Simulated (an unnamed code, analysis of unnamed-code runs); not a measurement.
# Mn_B (0) in a 64-atom cell of BP (F-43m)

Aim: the structure, spin and electronic states of Mn_B in BP (F-43m) with charge 0. The model is a cell of 64 host atoms with 1 B taken out and 1 Mn put in.

Program: the unnamed code. Level of theory: plane-wave PAW DFT, PBE+U (2 eV); relaxation and single points of a defect supercell. Results are calculated unless marked as measured.

### 1. The starting structure

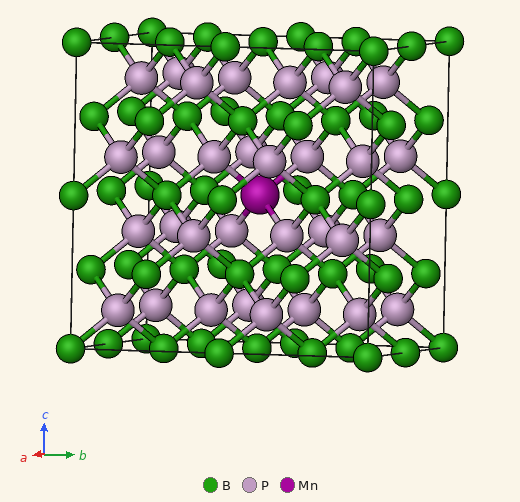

Start, viewed slightly off an axis; boron green, phosphorus pink, manganese purple. Bonds to atoms that aren't drawn are left out. Some periodic images of atoms are drawn too.

The cell holds 64 atoms: 31 B, 32 P and 1 Mn. Cell: a = 9.097 Å, b = 9.097 Å, c = 9.097 Å, α = 90.0°, β = 90.0°, γ = 90.0°. It derives from BP (space group F-43m). Nearest the centre at fractional (0.500, 0.500, 0.500): Mn57 at 0.00 Å, P31 at 1.97 Å, P53 at 1.97 Å, P8 at 1.97 Å, P46 at 1.97 Å, B28 at 3.22 Å, B19 at 3.22 Å, B12 at 3.22 Å.

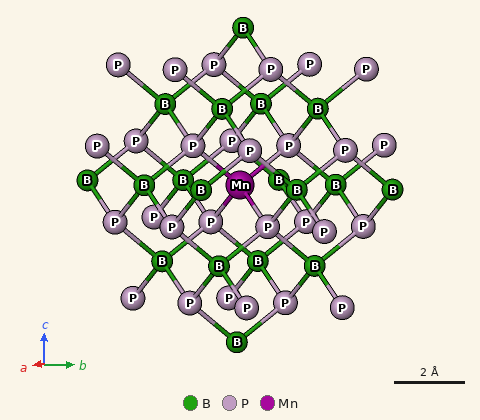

The atoms within 5 Å of the centre.

Screening for the image-charge correction: ε∞ = 9.16, ε0 = 9.26, computed on the host (DFPT, PBE).

The cell's shortest repeat is 9.1 Å.

The run is spin-polarised, with the moment locked to 2 μB.

### 2. Relaxation, PBE+U (2 eV)

Random displacements of about 0.05 Å break the site symmetry at the start, so that the relaxation can reach a distorted minimum if there is one. Forces are taken at the zone centre alone. The moment is locked at 2 μB to get this spin state; other moments, where tried, are runs of their own.

q0_M2.relax_smeared/input.yaml

```yaml
crystal:
  lattice:
    - [9.09680938, 0.0, 0.0]
    - [0.0, 0.0, -9.09680938]
    - [0.0, 9.09680938, 0.0]
  atoms:
    - { symbol: B, position: [0.0, 0.0, 0.0] }
    - { symbol: B, position: [0.0, 0.25, 0.25] }
    - { symbol: B, position: [0.25, 0.0, 0.25] }
    - { symbol: B, position: [0.25, 0.25, 0.0] }
    - { symbol: P, position: [0.125, 0.125, 0.375] }
    - { symbol: P, position: [0.125, 0.375, 0.125] }
    - { symbol: P, position: [0.375, 0.125, 0.125] }
    - { symbol: P, position: [0.375, 0.375, 0.375] }
    - { symbol: B, position: [0.0, 0.0, 0.5] }
    - { symbol: B, position: [0.0, 0.25, 0.75] }
    - { symbol: B, position: [0.25, 0.0, 0.75] }
    - { symbol: B, position: [0.25, 0.25, 0.5] }
    - { symbol: P, position: [0.125, 0.125, 0.875] }
    - { symbol: P, position: [0.125, 0.375, 0.625] }
    - { symbol: P, position: [0.375, 0.125, 0.625] }
    - { symbol: P, position: [0.375, 0.375, 0.875] }
    - { symbol: B, position: [0.0, 0.5, 0.0] }
    - { symbol: B, position: [0.0, 0.75, 0.25] }
    - { symbol: B, position: [0.25, 0.5, 0.25] }
    - { symbol: B, position: [0.25, 0.75, 0.0] }
    - { symbol: P, position: [0.125, 0.625, 0.375] }
    - { symbol: P, position: [0.125, 0.875, 0.125] }
    - { symbol: P, position: [0.375, 0.625, 0.125] }
    - { symbol: P, position: [0.375, 0.875, 0.375] }
    - { symbol: B, position: [0.0, 0.5, 0.5] }
    - { symbol: B, position: [0.0, 0.75, 0.75] }
    - { symbol: B, position: [0.25, 0.5, 0.75] }
    - { symbol: B, position: [0.25, 0.75, 0.5] }
    - { symbol: P, position: [0.125, 0.625, 0.875] }
    - { symbol: P, position: [0.125, 0.875, 0.625] }
    - { symbol: P, position: [0.375, 0.625, 0.625] }
    - { symbol: P, position: [0.375, 0.875, 0.875] }
    - { symbol: B, position: [0.5, 0.0, 0.0] }
    - { symbol: B, position: [0.5, 0.25, 0.25] }
    - { symbol: B, position: [0.75, 0.0, 0.25] }
    - { symbol: B, position: [0.75, 0.25, 0.0] }
    - { symbol: P, position: [0.625, 0.125, 0.375] }
    - { symbol: P, position: [0.625, 0.375, 0.125] }
    - { symbol: P, position: [0.875, 0.125, 0.125] }
    - { symbol: P, position: [0.875, 0.375, 0.375] }
    - { symbol: B, position: [0.5, 0.0, 0.5] }
    - { symbol: B, position: [0.5, 0.25, 0.75] }
    - { symbol: B, position: [0.75, 0.0, 0.75] }
    - { symbol: B, position: [0.75, 0.25, 0.5] }
    - { symbol: P, position: [0.625, 0.125, 0.875] }
    - { symbol: P, position: [0.625, 0.375, 0.625] }
    - { symbol: P, position: [0.875, 0.125, 0.625] }
    - { symbol: P, position: [0.875, 0.375, 0.875] }
    - { symbol: B, position: [0.5, 0.5, 0.0] }
    - { symbol: B, position: [0.5, 0.75, 0.25] }
    - { symbol: B, position: [0.75, 0.5, 0.25] }
    - { symbol: B, position: [0.75, 0.75, 0.0] }
    - { symbol: P, position: [0.625, 0.625, 0.375] }
    - { symbol: P, position: [0.625, 0.875, 0.125] }
    - { symbol: P, position: [0.875, 0.625, 0.125] }
    - { symbol: P, position: [0.875, 0.875, 0.375] }
    - { symbol: Mn, position: [0.5, 0.5, 0.5], spin: 2.0 }
    - { symbol: B, position: [0.5, 0.75, 0.75] }
    - { symbol: B, position: [0.75, 0.5, 0.75] }
    - { symbol: B, position: [0.75, 0.75, 0.5] }
    - { symbol: P, position: [0.625, 0.625, 0.875] }
    - { symbol: P, position: [0.625, 0.875, 0.625] }
    - { symbol: P, position: [0.875, 0.625, 0.625] }
    - { symbol: P, position: [0.875, 0.875, 0.875] }
  host:
    repeats: [2, 2, 2]
    atoms:
      - { symbol: B, position: [0.0, 0.0, 0.0] }
      - { symbol: B, position: [0.0, 0.5, 0.5] }
      # ... 6 more atoms of the perfect host
basis:
  ecutwfc: 420
  xc_grid: 2
hamiltonian:
  xc: pbe
  hubbard: { sites: [{ species: Mn, l: d, u_eff: 2.0 }] }
kpoints:
  mp_grid: { grid: [1, 1, 1] }
magnetization:
  spin_polarized: true
  initial_magnetization: 2
  spin_locking: { lock_magnetization: hard }
scf:
  occupations: { method: fermi_dirac, width: 0.01 }
  max_iter: 100
output:
  forces: true
  charged_corrections:
    epsilon: 9.16
    static_epsilon: 9.26
    defect_position: [0.5, 0.5, 0.5]
relax:
  f_tol: 0.01
  max_steps: 80
  random_displacement: { amplitude: 0.05, seed: 6222 }
checkpoint:
  write: "../q0_M2.relax_smeared.run"
  compress: false
  write_wavefunctions: true
  write_every: 100000
```

Command:

```bash
dft run input.yaml --threads 4 --pin off --max-ram 7536MiB --backend cpu --events-out ev --progress --plain --runs-dir out
```

Numbers of over 12 decimals in the logs are rounded to 6 here.

The program printed:

```text
[... repeated set-up lines and file paths are left out, and long positions are rounded to six places ...]
B: projections on atomic orbitals take those of the free atom [He] 2s2 2p1, of charge +0.00 (hamiltonian.pseudopotentials.projection_atoms); the dataset's partial waves leave at most 3.0e-9 of an orbital's norm unspanned inside its sphere
P: projections on atomic orbitals take those of the free atom [Ne] 3s2 3p3, of charge +0.00 (hamiltonian.pseudopotentials.projection_atoms); the dataset's partial waves leave at most 1.0e-7 of an orbital's norm unspanned inside its sphere
Mn: projections on atomic orbitals take those of the free atom [Ne] 3s2 3p6 3d5 4s2, of charge +0.00 (hamiltonian.pseudopotentials.projection_atoms); the dataset's partial waves leave at most 9.0e-7 of an orbital's norm unspanned inside its sphere
Engine: dft, aarch64-unknown-linux-gnu
Pseudopotentials: kind: paw
Pseudopotential: B, paw, valence charge 3, recommended cutoff 420 eV (normal), B.paw
Pseudopotential: P, paw, valence charge 5, recommended cutoff 420 eV (normal), P.paw
Pseudopotential: Mn, paw, valence charge 15, recommended cutoff 420 eV (normal), Mn.paw
Functional definition: PBE
  parameter kappa = 0.804
  parameter beta = 0.066725
  exchange = pbe_x(kappa = kappa, mu = beta*pi^2/3)
  correlation = pbe_c(beta = beta)
Crystal: 64 atoms, lattice volume = 752.779 Å³
Basis set: ecut = 420 eV, 14771 PW (Γ), exchange–correlation on 128×128×128 points (8 copies of the dense FFT grid, shifted against one another)
Bands: 199, of which v1, the nominal top of the filled ones, is band 134 counted from 1 (133 counted from 0)
Symmetry: 1 space group operations
k-points: 1
Non-local potential: B, projectors of the file, l = 0: 2, l = 1: 2, l = 2: 1
Non-local potential: P, projectors of the file, l = 0: 2, l = 1: 2, l = 2: 2
Non-local potential: Mn, projectors of the file, l = 0: 3, l = 1: 2, l = 2: 3, l = 3: 1
PAW form: soft (Blöchl's): semilocal exchange-correlation on the pseudo side does not see the compensation charge
PAW one-centre angular grid: B, 110 points (default); XC on 64 Gauss nodes
PAW one-centre angular grid: P, 110 points (default); XC on 64 Gauss nodes
PAW one-centre angular grid: Mn, 590 points (default); XC on 64 Gauss nodes
Initial density: superposition of atomic densities (chi_scale 0.1, normalization cell, long waves kept (reshape's long-wave potential 0.22 eV rms))
Starting moments: Σ|m| = 2 μB on 1 of 64 sites
Initial wavefunctions: pseudopotential atomic-orbital guess
Functional: x = pbe(κ = 0.804, μ = 0.219515), c = pbe(β = 0.066725)
SCF iter   1: F=—  HF=-32965.263840 eV  |F-HF|=—  |Δ(HF+E_count)|=         —  Δρ=8.54e-2 (↑5.77e-2 ↓8.54e-2)  dr2=2.45e2  dr2_m=2.34e0  M=2.000 μB ∫|m|=2.057 μB  β_m=0.30  ethr=3.10e-3  ⟨swp⟩=7.5  Hψ=1956  notcnv=0  defer=50
preconditioner: auto → Resta (q_TF=auto, 2.297 Å⁻¹)  ε∞=5.1  [insulator: Δε(μ)=0.120 eV  Ē_g=10.749 eV  σ=0.010 eV  W_gap=1.00  n_scr=170 (ndim 8)  ℏωp=21.8 eV  f_vac=0.000  D(μ)=0.53/eV (n_scr^D=0)  ε∞_Penn≈5.1]
spin=Collinear: Resta preconditioning applied to the charge; magnetization (m = ρ↑ − ρ↓) channel mixes plain (no charge-response kernel on spin).
SCF iter   2: F=—  HF=-32945.724578 eV  |F-HF|=—  |Δ(HF+E_count)|=    1.95e1  Δρ=7.19e-2 (↑7.19e-2 ↓5.43e-2)  dr2=1.31e2  dr2_m=7.90e-1  M=2.000 μB ∫|m|=2.203 μB  β_m=0.26  ethr=3.10e-3  ⟨swp⟩=4.5  Hψ=940  notcnv=0  defer=108
SCF iter   3: F=—  HF=-32935.204518 eV  |F-HF|=—  |Δ(HF+E_count)|=    1.05e1  Δρ=3.11e-2 (↑2.73e-2 ↓3.11e-2)  dr2=3.53e1  dr2_m=3.31e-1  M=2.000 μB ∫|m|=2.241 μB  β_m=0.32  ethr=3.10e-3  ⟨swp⟩=5.0  Hψ=791  notcnv=0  defer=106
SCF iter   4: F=—  HF=-32928.207197 eV  |F-HF|=—  |Δ(HF+E_count)|=    7.00e0  Δρ=1.29e-2 (↑1.29e-2 ↓1.21e-2)  dr2=4.62e0  dr2_m=7.91e-2  M=2.000 μB ∫|m|=2.405 μB  β_m=0.39  ethr=3.10e-3  ⟨swp⟩=3.0  Hψ=649  notcnv=0  defer=114
SCF iter   5: F=—  HF=-32927.246614 eV  |F-HF|=—  |Δ(HF+E_count)|=   9.61e-1  Δρ=1.06e-2 (↑7.35e-3 ↓1.06e-2)  dr2=4.06e0  dr2_m=7.53e-2  M=2.000 μB ∫|m|=2.441 μB  β_m=0.65  ethr=1.72e-3  ⟨swp⟩=4.0  Hψ=658  notcnv=0  defer=114
SCF iter   6: F=—  HF=-32927.250043 eV  |F-HF|=—  |Δ(HF+E_count)|=   3.43e-3  Δρ=2.96e-3 (↑1.91e-3 ↓2.96e-3)  dr2=1.51e-1  dr2_m=1.72e-2  M=2.000 μB ∫|m|=2.459 μB  β_m=0.74  ethr=1.52e-3  ⟨swp⟩=2.5  Hψ=436  notcnv=0  defer=114
SCF iter   7: F=—  HF=-32927.315530 eV  |F-HF|=—  |Δ(HF+E_count)|=   6.55e-2  Δρ=1.03e-3 (↑6.01e-4 ↓1.03e-3)  dr2=1.40e-2  dr2_m=1.36e-3  M=2.000 μB ∫|m|=2.470 μB  β_m=0.86  ethr=5.63e-5  ⟨swp⟩=3.5  Hψ=673  notcnv=0  defer=114
SCF iter   8: F=—  HF=-32927.324954 eV  |F-HF|=—  |Δ(HF+E_count)|=   9.42e-3  Δρ=4.25e-4 (↑4.25e-4 ↓3.87e-4)  dr2=2.97e-3  dr2_m=4.23e-4  M=2.000 μB ∫|m|=2.460 μB  β_m=0.93  ethr=5.22e-6  ⟨swp⟩=3.5  Hψ=591  notcnv=0  defer=114
SCF iter   9: F=—  HF=-32927.327035 eV  |F-HF|=—  |Δ(HF+E_count)|=   2.08e-3  Δρ=3.95e-4 (↑2.52e-4 ↓3.95e-4)  dr2=3.08e-3  dr2_m=1.31e-4  M=2.000 μB ∫|m|=2.458 μB  β_m=0.96  ethr=1.11e-6  ⟨swp⟩=3.0  Hψ=580  notcnv=0  defer=114
SCF iter  10: F=—  HF=-32927.327322 eV  |F-HF|=—  |Δ(HF+E_count)|=   2.88e-4  Δρ=1.96e-4 (↑7.15e-5 ↓1.96e-4)  dr2=6.29e-4  dr2_m=7.03e-5  M=2.000 μB ∫|m|=2.459 μB  β_m=0.98  ethr=1.11e-6  ⟨swp⟩=2.5  Hψ=572  notcnv=0  defer=114
SCF iter  11: F=—  HF=-32927.327705 eV  |F-HF|=—  |Δ(HF+E_count)|=   3.83e-4  Δρ=1.55e-4 (↑7.00e-5 ↓1.55e-4)  dr2=2.19e-4  dr2_m=4.24e-5  M=2.000 μB ∫|m|=2.459 μB  β_m=0.99  ethr=2.35e-7  ⟨swp⟩=2.0  Hψ=619  notcnv=0  defer=114
SCF iter  12: F=—  HF=-32927.328159 eV  |F-HF|=—  |Δ(HF+E_count)|=   4.53e-4  Δρ=1.35e-4 (↑3.26e-5 ↓1.35e-4)  dr2=5.98e-5  dr2_m=4.01e-5  M=2.000 μB ∫|m|=2.459 μB  β_m=1.00  ethr=8.18e-8  ⟨swp⟩=3.0  Hψ=625  notcnv=0  defer=114
SCF iter  13: F=—  HF=-32927.328371 eV  |F-HF|=—  |Δ(HF+E_count)|=   2.12e-4  Δρ=1.32e-4 (↑5.06e-5 ↓1.32e-4)  dr2=1.08e-4  dr2_m=3.43e-5  M=2.000 μB ∫|m|=2.458 μB  β_m=0.99  ethr=2.23e-8  ⟨swp⟩=2.5  Hψ=640  notcnv=0  defer=114
SCF iter  14: F=—  HF=-32927.328820 eV  |F-HF|=—  |Δ(HF+E_count)|=   4.50e-4  Δρ=1.15e-4 (↑3.43e-5 ↓1.15e-4)  dr2=5.39e-5  dr2_m=2.81e-5  M=2.000 μB ∫|m|=2.455 μB  β_m=0.21  ethr=2.23e-8  ⟨swp⟩=4.0  Hψ=839  notcnv=0  defer=114
SCF iter  15: F=—  HF=-32927.328994 eV  |F-HF|=—  |Δ(HF+E_count)|=   1.74e-4  Δρ=1.06e-4 (↑2.29e-5 ↓1.06e-4)  dr2=2.68e-5  dr2_m=2.52e-5  M=2.000 μB ∫|m|=2.454 μB  β_m=0.24  ethr=2.01e-8  ⟨swp⟩=3.0  Hψ=586  notcnv=0  defer=114
SCF iter  16: F=—  HF=-32927.329380 eV  |F-HF|=—  |Δ(HF+E_count)|=   3.86e-4  Δρ=9.04e-5 (↑2.15e-5 ↓9.04e-5)  dr2=1.79e-5  dr2_m=1.95e-5  M=2.000 μB ∫|m|=2.451 μB  β_m=1.00  ethr=1.00e-8  ⟨swp⟩=3.5  Hψ=837  notcnv=0  defer=114
[...]
relax step  11: F+E_penalty+E_count = -32930.78207437 eV  Δ(F+E_penalty+E_count) = -3.114e-3 eV  max|allowed force component| = 5.465e-2 eV/Å  Δτ_max = 0.0467 Å  (13 SCF iters, dr2 threshold 4.42e-6 eV, accepted)
relax step  12: F+E_penalty+E_count = -32930.78211017 eV  Δ(F+E_penalty+E_count) = -3.580e-5 eV  max|allowed force component| = 5.473e-2 eV/Å  Δτ_max = 0.0005 Å  (4 SCF iters, dr2 threshold 2.02e-6 eV, accepted)
relax step  13: F+E_penalty+E_count = -32930.78123114 eV  Δ(F+E_penalty+E_count) = +8.790e-4 eV  max|allowed force component| = 5.885e-2 eV/Å  Δτ_max = 0.0285 Å  (12 SCF iters, dr2 threshold 2.02e-6 eV, rejected (line search))
relax step  14: F+E_penalty+E_count = -32930.78151646 eV  Δ(F+E_penalty+E_count) = +5.937e-4 eV  max|allowed force component| = 5.041e-2 eV/Å  Δτ_max = 0.0133 Å  (13 SCF iters, rejected (line search))
relax step  15: F+E_penalty+E_count = -32930.78299456 eV  Δ(F+E_penalty+E_count) = -8.844e-4 eV  max|allowed force component| = 1.215e-2 eV/Å  Δτ_max = 0.0067 Å  (12 SCF iters, accepted)
SCF iter   1: F=—  HF=-32930.782271 eV  |F-HF|=—  |Δ(HF+E_count)|=         —  Δρ=2.09e-4 (↑1.41e-4 ↓2.09e-4)  dr2=3.34e-4  dr2_m=9.40e-5  M=2.000 μB ∫|m|=3.002 μB  β_m=0.30  ethr=1.48e-6  ⟨swp⟩=6.0  Hψ=1117  notcnv=0  defer=104
SCF iter   2: F=—  HF=-32930.783049 eV  |F-HF|=—  |Δ(HF+E_count)|=   7.78e-4  Δρ=1.45e-4 (↑9.82e-5 ↓1.45e-4)  dr2=1.42e-4  dr2_m=4.76e-5  M=2.000 μB ∫|m|=3.002 μB  β_m=0.60  ethr=1.25e-7  ⟨swp⟩=2.0  Hψ=592  notcnv=0  defer=104
SCF iter   3: F=—  HF=-32930.783143 eV  |F-HF|=—  |Δ(HF+E_count)|=   9.35e-5  Δρ=1.69e-4 (↑1.69e-4 ↓1.41e-4)  dr2=8.96e-4  dr2_m=3.89e-6  M=2.000 μB ∫|m|=3.001 μB  β_m=0.39  ethr=5.31e-8  ⟨swp⟩=2.5  Hψ=571  notcnv=0  defer=104  recentre
SCF iter   4: F=—  HF=-32930.783084 eV  |F-HF|=—  |Δ(HF+E_count)|=   5.93e-5  Δρ=2.30e-5 (↑1.81e-5 ↓2.30e-5)  dr2=8.26e-6  dr2_m=1.16e-6  M=2.000 μB ∫|m|=3.002 μB  β_m=0.58  ethr=5.31e-8  ⟨swp⟩=2.5  Hψ=569  notcnv=0  defer=104
SCF iter   5: F=—  HF=-32930.783086 eV  |F-HF|=—  |Δ(HF+E_count)|=   2.20e-6  Δρ=6.90e-6 (↑6.90e-6 ↓6.48e-6)  dr2=2.45e-7  dr2_m=2.36e-7  M=2.000 μB ∫|m|=3.003 μB  β_m=0.79  ethr=3.08e-9  ⟨swp⟩=2.5  Hψ=554  notcnv=0  defer=104
SCF iter   6: F=—  HF=-32930.783086 eV  |F-HF|=—  |Δ(HF+E_count)|=   4.58e-7  Δρ=5.44e-6 (↑5.44e-6 ↓2.64e-6)  dr2=1.85e-7  dr2_m=8.12e-8  M=2.000 μB ∫|m|=3.003 μB  β_m=0.90  ethr=3.73e-11  ⟨swp⟩=5.0  Hψ=1219  notcnv=0
iter 7 did not close the SCF: its close was put off for a magnetic moment that had not settled (scf_convergence_deferred on its scf_iter line)
SCF iter   7: F=-32930.783086 eV  HF=-32930.783087 eV  |F-HF|=6.32e-8  |Δ(HF+E_count)|=   1.64e-7  Δρ=3.05e-6 (↑8.91e-7 ↓3.05e-6)  dr2=8.95e-8  dr2_m=1.39e-8  M=2.000 μB ∫|m|=3.003 μB  β_m=0.95  ethr=3.73e-11  ⟨swp⟩=2.5  Hψ=1233  notcnv=0
SCF iter   8: F=-32930.783087 eV  HF=-32930.783087 eV  |F-HF|=5.86e-9  |Δ(HF+E_count)|=   3.68e-8  Δρ=1.44e-6 (↑8.77e-7 ↓1.44e-6)  dr2=8.52e-9  dr2_m=6.24e-9  M=2.000 μB ∫|m|=3.003 μB  ethr=3.34e-11  ⟨swp⟩=2.0  Hψ=1228  notcnv=0
SCF 16 converged in 8 iterations: F = -32930.783087 eV  dr2 = 8.52e-9
relax step  16: F+E_penalty+E_count = -32930.78308658 eV  Δ(F+E_penalty+E_count) = -9.202e-5 eV  max|allowed force component| = 4.717e-3 eV/Å  Δτ_max = 0.0042 Å  (8 SCF iters, accepted)
NSCF: frozen V_eff on 1 k-points
the band table was solved once a step of the walk had ended and its energy, with any forces and stress, was formed, with the checks that follow a solve (1571 applications of the Hamiltonian). They found nothing against the state; [...]
SCF converged after 8 iterations
Stability checked in part: among states of this total moment the steps that led to this state did not find it unstable. No probe was made; neither looks for a lower state of another moment (fixed_total_moment; see scf.lower_state_search)
Magnetization: 2.0000 μB (135.0000 up, 133.0000 down)
Absolute magnetization: 3.0116 μB (∫|ρ↑−ρ↓|, with the PAW one-centre terms)
Spin contamination: 0.2145 ħ² per cell (⟨S²⟩ above its minimum at these occupations)
Per-site moments (μB) at R_I (Å): [(0.000187593, 0.812816), (-0.00204318, 0.811848), (-0.00146734, 0.811144), [... 61 left out ...]
Free energy (F): -32930.783087 eV
Harris-Foulkes:  -32930.783087 eV  (|F-HF|=5.86e-9)
Internal energy: -32930.783087 eV  (E = F + TS)
E sigma→0 (E₀):  -32930.783087 eV
Fermi energy:    10.322414 (↑ 10.428140, ↓ 9.914869) eV
--- Per-component energies (eV) ---
  E_band       = 433.398257
  E_kinetic    = 4181.196783
  E_local      = -5396.173525  (includes V_loc(G=0)·N_el)
  E_nonlocal   = 1670.889421
  E_hartree    = 1968.428457
  E_xc         = -3121.763397
  E_vxc        = -3330.313016  (∫ρ·V_xc dr)
  E_hubbard    = 1.607182  (on-site DFT+U / exact-exchange correction)
  E_vhub       = -2.799683  (the Hubbard potential's part of the band-sum identity)
  E_paw        = -21958.668060  (= ΣΔE_a)
  E_vpaw       = -626.255865  (= ΣTr[D̂ρ^β])
  E_aug_tail   = 0.000002  (compensation charges beyond the density's cutoff)
  E_ewald      = -10276.299949
  E_smearing   = -0.000000  (= −TS)
  E_closure    = 0.000000  (closes the sum)
  Σ components = -32930.783087   (vs F -32930.783087, Δ=0.00e0)
--- Forces (eV/Å), atoms counted from 1 ---
  atom   1  B      0.00070194     0.00001738    -0.00228648
  atom   2  B      0.00271907    -0.00209573     0.00020813
  [... 5 atoms left out ...]
  atom   8  P      0.00254103     0.00211952    -0.00258472
  [... 3 atoms left out ...]
  atom  12  B      0.00062137     0.00059471    -0.00081075
  [... 6 atoms left out ...]
  atom  19  B      0.00234276     0.00245334     0.00015848
  [... 7 atoms left out ...]
  atom  27  B      0.00006167     0.00125635    -0.00043963
  [... 3 atoms left out ...]
  atom  31  P     -0.00171329     0.00144861     0.00301684
  [... 10 atoms left out ...]
  atom  42  B      0.00456572     0.00122997     0.00170045
  [... 1 atom left out ...]
  atom  44  B      0.00137167     0.00142837     0.00078125
  [... 1 atom left out ...]
  atom  46  P     -0.00246664     0.00212144     0.00055713
  [... 6 atoms left out ...]
  atom  53  P     -0.00170633    -0.00260513     0.00256758
  [... 3 atoms left out ...]
  atom  57  Mn    -0.00137046    -0.00238097    -0.00091637
  [... 7 atoms left out ...]
  max |Σ_I F_I| component: 5.77e-5 eV/Å
--- Band table (eV) ---
  k-point 0 ↑: bands = ["-69.6791", "-39.0910", "-38.2446", "-38.1514", [... 191 left out ...] "15.9203", "15.9494", "15.9519", "15.9772"]
  k-point 0 ↓: bands = ["-67.6564", "-36.7062", "-36.5028", "-36.3479", [... 191 left out ...] "15.9470", "15.9507", "15.9554", "16.0517"]
Occupation matrices written to <dir>
--- The result so far, ahead of a search for a lower minimum behind the relaxation; the run's own can be another ---
--- Relaxed structure (16 steps of the walk, 14 accepted, 0 SCFs on fresh bases) ---
  F+E_penalty+E_count = -32930.78308658 eV   max|allowed force component| = 4.717e-3 eV/Å
  atoms:
    - { symbol: B, position: [-0.000792, -1.5571115102213794e-6, -0.000812] }
    - { symbol: B, position: [-0.000857, 0.250128, 0.249664] }
    [... 5 atoms left out ...]
    - { symbol: P, position: [0.363716, 0.368536, 0.362372] }
    [... 3 atoms left out ...]
    - { symbol: B, position: [0.248772, 0.248997, 0.500128] }
    [... 6 atoms left out ...]
    - { symbol: B, position: [0.245985, 0.500091, 0.245166] }
    [... 7 atoms left out ...]
    - { symbol: B, position: [0.247924, 0.499490, 0.751288] }
    [... 3 atoms left out ...]
    - { symbol: P, position: [0.365262, 0.633945, 0.630497] }
    [... 10 atoms left out ...]
    - { symbol: B, position: [0.498829, 0.243560, 0.756511] }
    [... 1 atom left out ...]
    - { symbol: B, position: [0.753766, 0.245472, 0.497973] }
    [... 1 atom left out ...]
    - { symbol: P, position: [0.645286, 0.354104, 0.647522] }
    [... 6 atoms left out ...]
    - { symbol: P, position: [0.630695, 0.635318, 0.362550] }
    [... 3 atoms left out ...]
    - { symbol: Mn, position: [0.509573, 0.489437, 0.506955] }
    [... 71 atoms left out ...]
```

Elapsed: 2.5 min, on 4 threads of Arm Neoverse V2, shared host; peak memory 1.3 GiB.

(Continued in part 2 of 3.)

[Logs are printed without paths, hosts, clocks, repeated set-up lines and the standing remarks that a program may print on its own settings, such as how far it seeks lower states.]

[Hosts, paths, dates, database ids (printed as entryN), source tags and the programs' standing remarks are cut or masked in the printed files.]

[A defect's name tells the site on which it was built; relaxed atoms can leave that site.]

[For some hosts the program warned that the k-mesh of the response run may be too coarse for force constants and the static dielectric constant; such warnings are not shown here.]
